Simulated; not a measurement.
## Single-point calculation, with input and output: GaHCl2

- system: GaHCl2
- method: RKS BLYP-D4/def2-TZVPP

The geometry comes from this level: PBE0-D4/def2-TZVP.

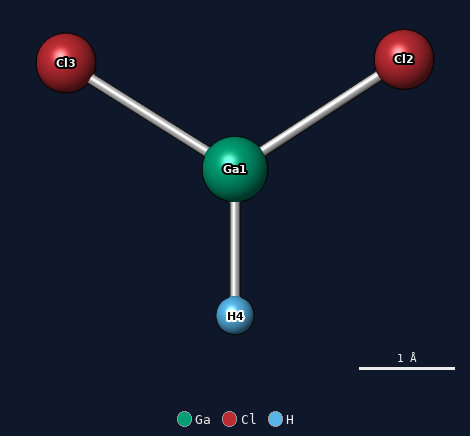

Figure 1. The input geometry (ball-and-stick view, seen at a tilt; atoms are numbered from 1 in the order of the input). Sticks mark near contacts. Bond lengths as drawn: Cl–Ga 2.13 Å and Ga–H 1.54 Å.

## Input
```yaml
crystal:
  periodic: [false, false, false]
  atoms:
    - {symbol: Ga, position_ang: [-0.110472, -0.966599, 0.319392]}
    - {symbol: Cl, position_ang: [0.826276, -1.839065, -1.380431]}
    - {symbol: Cl, position_ang: [1.138627, -0.748436, 2.028266]}
    - {symbol: H, position_ang: [-1.590455, -0.523410, 0.313207]}
basis:
  gaussian: {orbitals: def2-TZVPP}
hamiltonian: {xc: {name: BLYP}, dispersion: d4}
```

Command:
```bash
dft run in.yaml --threads 8 --pin off --events-out ev --progress --plain --max-ram 19148MiB
```

## What the program printed
```
Functional definition: BLYP
  name "BLYP"
  cite "Becke, Phys. Rev. A 38, 3098 (1988) doi:10.1103/PhysRevA.38.3098"
  cite "Lee, Yang & Parr, Phys. Rev. B 37, 785 (1988) doi:10.1103/PhysRevB.37.785"
  parameter beta = 0.0042
  parameter a = 0.04918
  parameter b = 0.132
  parameter c = 0.2533
  parameter d = 0.349
  exchange = b88_x(beta = beta)
  correlation = lyp_c(a = a, b = b, c = c, d = d)
1015 factors; their error is unknown
mean field evaluation 1: about -77442.6409 eV, gradient 4.2e1 eV
mean field evaluation 2: about -77438.4179 eV, gradient 7.3e1 eV
mean field evaluation 4: about -77444.9845 eV, gradient 2.3e0 eV
mean field evaluation 8: about -77444.9726 eV, gradient 2.6e-2 eV
mean field -77444.97262715 eV, -2846.0502499600 hartree, gradient 8.0e-5 eV, S^2 0.000000; 0 other end points of the search recorded, 0 dependent functions left out
reference -77444.97294553 eV, -2846.0502616602 hartree; 33, 33 occupied and 113, 113 virtual orbitals, 1015 factors
Total energy: -77445.18784534 eV, -2846.0581590825 hartree
```

## Summary

```tsv
quantity	value
outcome	converged
total energy	−77445.1878 eV
mean-field energy	−77444.9729 eV
dispersion energy	−0.2149 eV
SCF solution under orbital rotations	stable
hardware	8 threads of Arm Neoverse V2, 23 GiB of memory available, shared host
peak memory	0.51 GiB
```

The BLYP-D4/def2-TZVPP run behind this (4 atoms in its input) took 0.45 s (wall time) on 8 threads of Arm Neoverse V2. The machine was shared, so the time is rough. The program was a development build.
